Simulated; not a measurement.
## Single-point calculation of C12H (charge +1)

System: C12H (defect cell, 13 atoms in the cell, total charge +1).
Method: DFT PBE, scalar-relativistic, plane waves, PAW, PAW set soft_1, no spin polarisation.

The structure derives from an entry of the Crystallography Open Database. Figures and captions count atoms from 1; the log counts them from 0 in places.

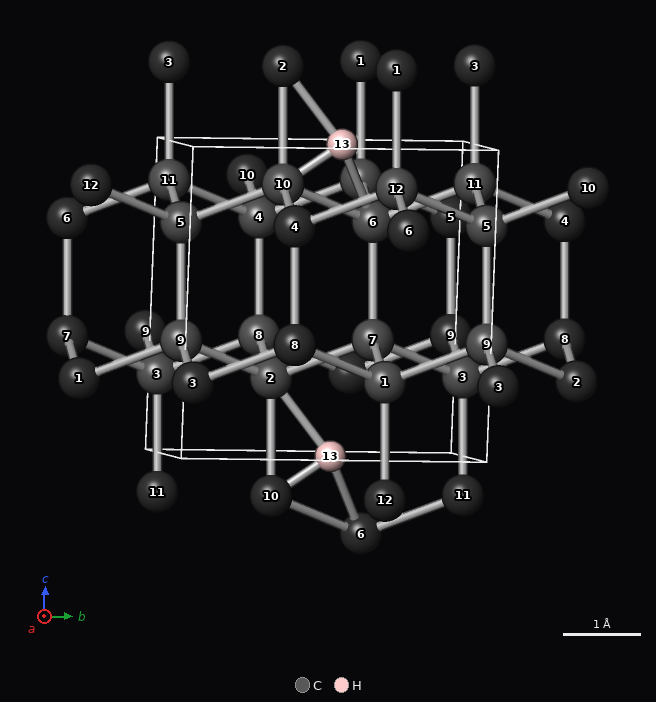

*The structure (ball-and-stick view of the cell of the calculation, seen at an oblique angle; neighbours outside the cell are drawn fainter; atoms are numbered from 1 in the order of the input).*

Near neighbours in the crystal (not all of them lie inside the picture): C has 4 C at 1.55 Å; C has 4 C at 1.55 Å and 1 H at 0.95 to 1.30 Å; H has 3 C at 0.95 to 1.30 Å.

Input
```yaml
crystal:
  lattice:
    - [-3.5715485858, -1.7857742929, -1.7857742929]
    - [-1.7857742929, -3.5715485858, 1.7857742929]
    - [-3.5715485858, 1.7857742929, 1.7857742929]
  atoms:
    - { symbol: C, position: [0.9166666667, 0.6666666667, 0.25] }
    - { symbol: C, position: [0.5833333333, 0.3333333333, 0.25] }
    - { symbol: C, position: [0.25, 0.0, 0.25] }
    - { symbol: C, position: [0.0833333333, 0.3333333333, 0.75] }
    - { symbol: C, position: [0.75, 0.0, 0.75] }
    - { symbol: C, position: [0.4166666667, 0.6666666667, 0.75] }
    - { symbol: C, position: [0.5416666667, 0.6666666667, 0.375] }
    - { symbol: C, position: [0.2083333333, 0.3333333333, 0.375] }
    - { symbol: C, position: [0.875, 0.0, 0.375] }
    - { symbol: C, position: [0.7083333333, 0.3333333333, 0.875] }
    - { symbol: C, position: [0.375, 0.0, 0.875] }
    - { symbol: C, position: [0.0416666667, 0.6666666667, 0.875] }
    - { symbol: H, position: [0.5416666667, 0.5416666667, 0.0] }
total_charge: 1
basis:
  ecutwfc: 420
kpoints:
  mp_grid: { grid: [6, 6, 6] }
hamiltonian:
  xc: pbe
  pseudopotentials: { kind: paw, paw: { folder: soft_1 } }
scf:
  occupations: { method: gaussian, width: 0.05 }
output:
  forces: true
  stress: true
  eigenvalues: true
  write_density: true
  write_potential: true
  elf: true
  volumetric_format: npy
```

Run on 4 threads of Arm Neoverse N1, 98 GiB of memory available, shared host.

Launch command:
```bash
dft run input.yaml --threads 4 --pin off --max-ram 8192MiB --backend cpu --events-out ev --progress --plain --runs-dir out
```

The program's output
```
Engine: dft, aarch64-unknown-linux-gnu
Pseudopotentials: kind: paw
Pseudopotential: C, paw, valence charge 4, recommended cutoff 420 eV (normal), [file]
Pseudopotential: H, paw, valence charge 1, recommended cutoff 420 eV (normal), [file]
Functional definition: PBE
  parameter kappa = 0.804
  parameter beta = 0.06672455060314922
  exchange = pbe_x(kappa = kappa, mu = beta*pi^2/3)
  correlation = pbe_c(beta = beta)
Crystal: 13 atoms, lattice volume = 68.338 Å³
Basis set: ecut = 420 eV, 1341 PW (Γ), exchange–correlation on 60×60×60 points (8 copies of the dense FFT grid, shifted against one another)
Bands: 37, of which v1, the nominal top of the filled ones, is band 24 counted from 1 (23 counted from 0)
Symmetry: 1 space group operations
Space group: P1 (ITA 1), of the structure as read, at distance tolerance 4.1e-5 Å
k-points: 112 of 216 (time reversal used)
Non-local potential: C, projectors of the file, l = 0: 2, l = 1: 2, l = 2: 1
Non-local potential: H, projectors of the file, l = 0: 2, l = 1: 1
PAW form: soft (Blöchl's): semilocal exchange-correlation on the pseudo side does not see the compensation charge
PAW one-centre angular grid: C, 110 points (default); XC on 64 Gauss nodes
PAW one-centre angular grid: H, 110 points (default); XC on 64 Gauss nodes
Initial density: superposition of atomic densities (chi_scale 0.1, normalization cell, long waves kept (reshape's long-wave potential 0.03 eV rms))
Initial wavefunctions: pseudopotential atomic-orbital guess
Functional: x = pbe(κ = 0.804, μ = 0.2195149727645171), c = pbe(β = 0.06672455060314922)
SCF iter   1: F=—  HF=-3038.338084 eV  |F-HF|=—  |Δ(HF+E_count)|=         —  Δρ=1.47e-1  dr2=1.05e1  ethr=3.10e-3  ⟨swp⟩=5.8  Hψ=18743  notcnv=0  defer=197
preconditioner: auto → none  [insulator: Δε(μ)=3.849 eV  Ē_g=17.272 eV  σ=0.050 eV  W_gap=1.00  n_scr=16 (ndim 8)  ℏωp=31.1 eV  f_vac=0.000  D(μ)=0.00/eV (n_scr^D=0)  ε∞_Penn≈4.2]
SCF iter   2: F=—  HF=-3034.839782 eV  |F-HF|=—  |Δ(HF+E_count)|=    3.50e0  Δρ=5.84e-2  dr2=1.47e0  ethr=3.10e-3  ⟨swp⟩=3.0  Hψ=8934  notcnv=0  defer=780
SCF iter   3: F=—  HF=-3034.494245 eV  |F-HF|=—  |Δ(HF+E_count)|=   3.46e-1  Δρ=1.31e-2  dr2=1.26e-1  ethr=3.07e-3  ⟨swp⟩=2.6  Hψ=6344  notcnv=0  defer=780
SCF iter   4: F=—  HF=-3034.462874 eV  |F-HF|=—  |Δ(HF+E_count)|=   3.14e-2  Δρ=4.64e-3  dr2=7.26e-3  ethr=2.63e-4  ⟨swp⟩=3.0  Hψ=6629  notcnv=0  defer=780
SCF iter   5: F=—  HF=-3034.463884 eV  |F-HF|=—  |Δ(HF+E_count)|=   1.01e-3  Δρ=1.48e-3  dr2=1.62e-3  ethr=1.51e-5  ⟨swp⟩=2.1  Hψ=5614  notcnv=0  defer=780
SCF iter   6: F=—  HF=-3034.463514 eV  |F-HF|=—  |Δ(HF+E_count)|=   3.70e-4  Δρ=2.44e-4  dr2=1.60e-5  ethr=3.37e-6  ⟨swp⟩=2.0  Hψ=5325  notcnv=0  defer=780
SCF iter   7: F=—  HF=-3034.463527 eV  |F-HF|=—  |Δ(HF+E_count)|=   1.34e-5  Δρ=8.56e-5  dr2=2.21e-6  ethr=3.33e-8  ⟨swp⟩=2.0  Hψ=6746  notcnv=0  defer=780
SCF iter   8: F=—  HF=-3034.463529 eV  |F-HF|=—  |Δ(HF+E_count)|=   1.93e-6  Δρ=2.93e-5  dr2=3.51e-7  ethr=4.61e-9  ⟨swp⟩=2.0  Hψ=6052  notcnv=0  defer=780
SCF iter   9: F=-3034.463530 eV  HF=-3034.463530 eV  |F-HF|=1.07e-8  |Δ(HF+E_count)|=   2.47e-7  Δρ=6.27e-6  dr2=1.39e-8  ethr=2.08e-10  ⟨swp⟩=17.4  Hψ=33097  notcnv=0
SCF 1 converged in 9 iterations: F = -3034.463530 eV  dr2 = 1.39e-8
  greatest PAW one-centre occupation: 0.666 electrons in one spin orbital (limit 2), on the C atom at site 9 (counted from 0), in its partial waves of l = 0
```

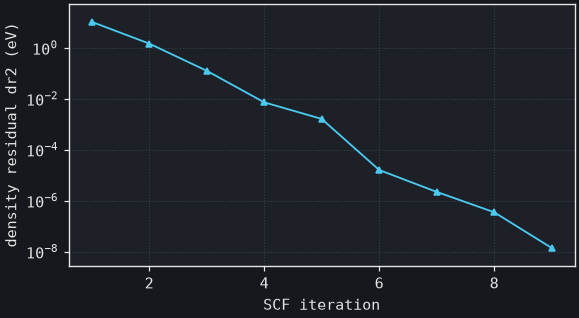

*Convergence of the self-consistent field: density residual dr2 against the SCF iteration.*

The residual falls at every step.

```
SCF converged after 9 iterations
Free energy (F): -3034.463530 eV
Harris-Foulkes:  -3034.463530 eV  (|F-HF|=1.07e-8)
Internal energy: -3034.463530 eV  (E = F + TS)
E sigma→0 (E₀):  -3034.463530 eV
Fermi energy:    15.055707 eV
--- Per-component energies (eV) ---
  E_band       = 202.848382
  E_kinetic    = 1077.443234
  E_local      = -669.310901  (includes V_loc(G=0)·N_el)
  E_nonlocal   = 273.593704
  E_hartree    = 159.714019
  E_xc         = -571.948499
  E_vxc        = -706.359124  (∫ρ·V_xc dr)
  E_paw        = -1199.197006  (= ΣΔE_a)
  E_vpaw       = -91.944807  (= ΣTr[D̂ρ^β])
  E_aug_tail   = -0.000937  (compensation charges beyond the density's cutoff)
  E_ewald      = -2104.757144
  E_smearing   = -0.000000  (= −TS)
  E_closure    = 0.000000  (closes the sum)
  E_deformation_potential = 21.936820  (in the stress; not in F)
  Σ components = -3034.463530   (vs F -3034.463530, Δ=0.00e0)
--- Forces (eV/Å), atoms counted from 1 ---
  atom   1  C     -0.08146106     0.09177302     0.15199290
  atom   2  C     -2.25550816     3.10522080     1.28802336
  atom   3  C     -0.21973825     0.06205968     0.50320764
  atom   4  C     -0.21176418    -0.37712587    -0.36839152
  atom   5  C      0.68484042     0.22538194     0.27077003
  atom   6  C      3.15353801    -2.14145141     1.04080661
  atom   7  C     -0.84612367    -0.16542907    -0.08962233
  atom   8  C      0.42969265     0.05913836     0.00753642
  atom   9  C     -0.07001649    -0.37264415    -0.35897193
  atom  10  C      1.92990870     1.90204437   -11.53538341
  atom  11  C     -0.15696929    -0.49589556     0.45539283
  atom  12  C     -0.23103779     0.14358455     0.14658619
  atom  13  H     -2.12535389    -2.03664680     8.48803673
  max |Σ_I F_I| component: 1.65e-5 eV/Å
--- Stress (GPa, compression-positive) ---
       25.882642      -4.885192      -4.694805
       -4.885192      25.750877      -4.615621
       -4.694802      -4.615618      38.062558
  P = ⅓ Tr σ = 29.8987 GPa (298.987 kbar)
--- Band table (eV; the first three rows and the last of 112) ---
  k-point 0: bands = ["-8.8789", "-3.8756", "-2.1481", "-0.7507", "-0.3209", "-0.2001", "0.0737", "1.6042", "1.9098", "2.1280", "2.6623", "3.3695", "4.1859", "5.4501", "5.7392", "6.9769", "7.3674", "8.5102", "8.9613", "10.3315", "10.6335", "13.2407", "13.2916", "13.4704", "17.7987", "18.8262", "18.8910", "19.5204", "20.0126", "20.7563", "21.7849", "21.8909", "22.1079", "22.3151", "22.9083", "23.5418", "25.8588"]
  k-point 1: bands = ["-8.7247", "-4.4083", "-2.5180", "-0.7286", "-0.3104", "-0.2427", "1.0826", "1.5964", "2.0306", "2.1687", "2.3436", "4.1113", "4.6473", "4.9066", "5.0439", "7.3940", "7.9982", "8.3638", "8.5021", "10.4219", "10.7537", "12.0498", "12.9607", "13.1451", "17.9861", "19.2845", "19.4406", "20.0209", "20.3059", "20.6600", "20.8609", "21.7048", "21.8178", "22.0630", "24.3244", "25.0111", "25.1241"]
  k-point 2: bands = ["-8.3154", "-5.4980", "-2.6650", "-0.6972", "-0.3488", "-0.2668", "0.9459", "1.7862", "2.4956", "2.6236", "3.5836", "4.0020", "4.1447", "5.4762", "5.7644", "6.8523", "7.5431", "8.4198", "8.7933", "9.7034", "10.7393", "11.1036", "12.2853", "12.4529", "17.8564", "19.5523", "20.1599", "20.3333", "20.6539", "21.4173", "21.5958", "21.8435", "22.0632", "22.2514", "23.0340", "23.4619", "25.7281"]
  k-point 111: bands = ["-7.4319", "-5.0940", "-3.5658", "-3.0770", "-2.2244", "-0.7642", "0.6076", "0.7286", "3.9605", "4.7502", "5.6440", "5.8918", "6.1142", "6.2872", "6.9994", "7.1428", "8.1011", "8.6273", "9.2721", "9.7209", "9.8601", "10.0105", "10.6023", "10.7137", "16.9500", "18.1960", "19.1330", "19.5587", "20.3970", "20.7619", "21.7595", "21.8107", "22.1707", "22.9804", "23.2333", "23.5582", "23.9926"]
```

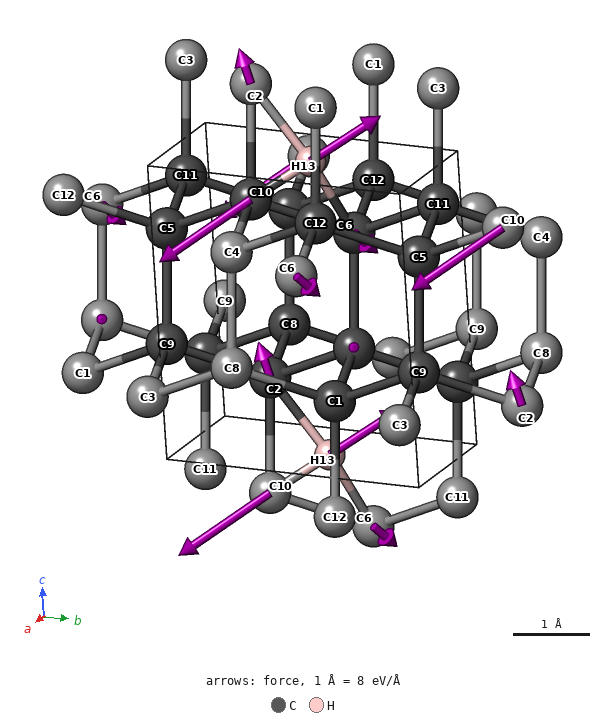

*Forces on the atoms as pink arrows (ball-and-stick view of the cell of the calculation, seen slightly off an axis; neighbours outside the cell are drawn fainter; atoms are numbered from 1 in the order of the input); the smallest are left out.*

The largest act on C10 (11.85 eV/Å); H13 (8.98 eV/Å); C2 (4.05 eV/Å); C6 (3.95 eV/Å). The geometry is not a stationary point of this energy.

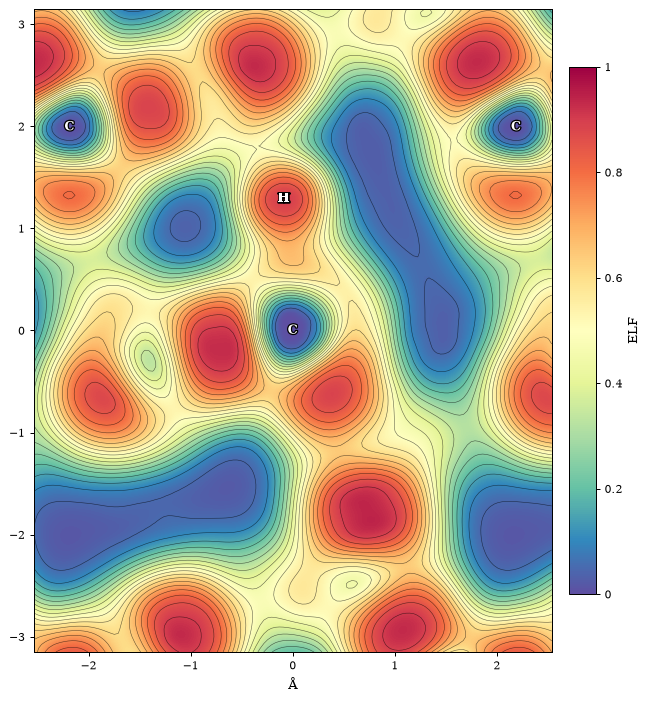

*Electron localisation function on the (011) plane of the calculation cell.*

Atoms in the plane: C and H. Core electrons are frozen (PAW), so the fields are smoothed inside the atomic spheres.

Results in brief

```tsv
quantity	value
outcome	converged
electrons treated	48
free energy	−3034.4635 eV
Fermi energy	15.056 eV
gap on the k-point mesh	3.17 eV
pressure	29.90 GPa
largest force (length of the vector)	11.849 eV/Å
wall time	20 s (CPU time 76 s)
peak memory	0.49 GiB
```
